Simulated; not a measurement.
# Which axis? Three views of LaRh₃B₂

LaRh₃B₂ (space group P6/mmm, No. 191); a = 5.452 Å and c = 3.111 Å. The picture shows the structure after relaxing cell and atoms with PBEsol.

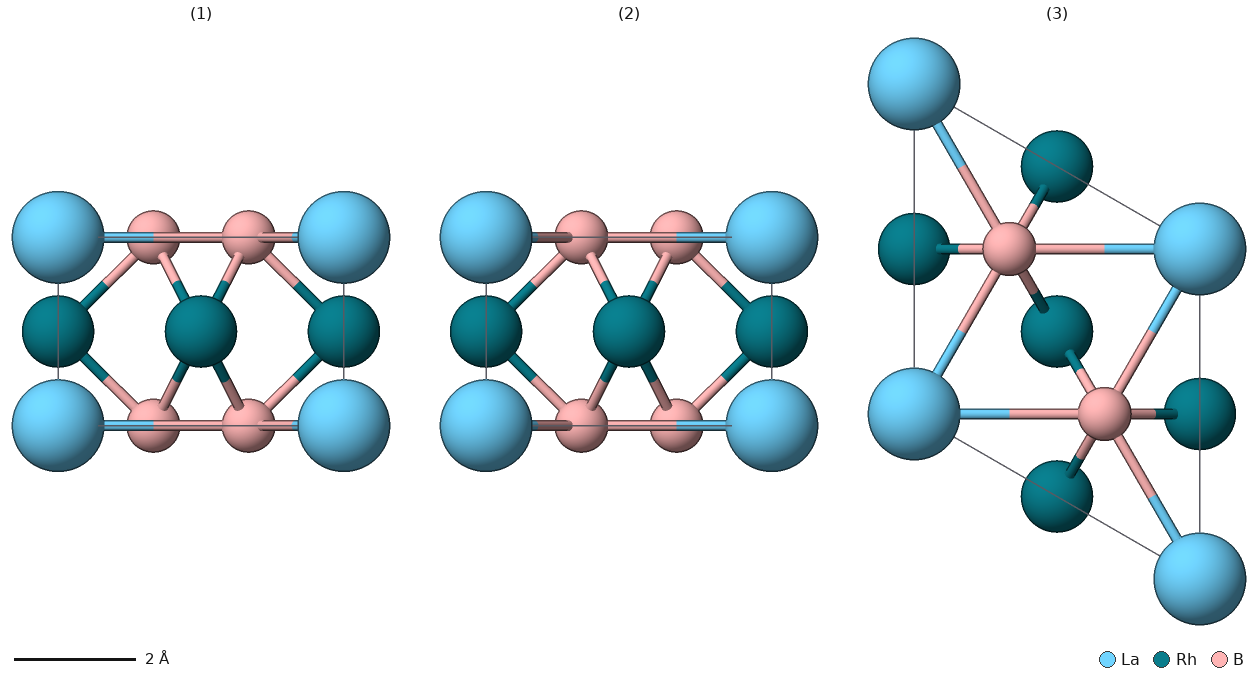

**Which panel looks down c?** Panel (3). Down c the outline of a hexagonal cell is a rhombus with angles of 60° and 120°, 5.45 Å on a side. The other two show rectangles of 4.72 by 3.11 Å, since a and b make an angle of 120° and so one of them is seen foreshortened.

Atoms that lie behind one another merge in such a view: the 17 balls drawn show at 11 places down a, 11 places down b and 11 places down c.

Run time: 46 s on 4 threads of Arm Neoverse V2, shared host (cell relaxation, PBEsol, LaB2Rh3, 6 atoms, k-mesh 12×12×16, cutoff 420 eV).
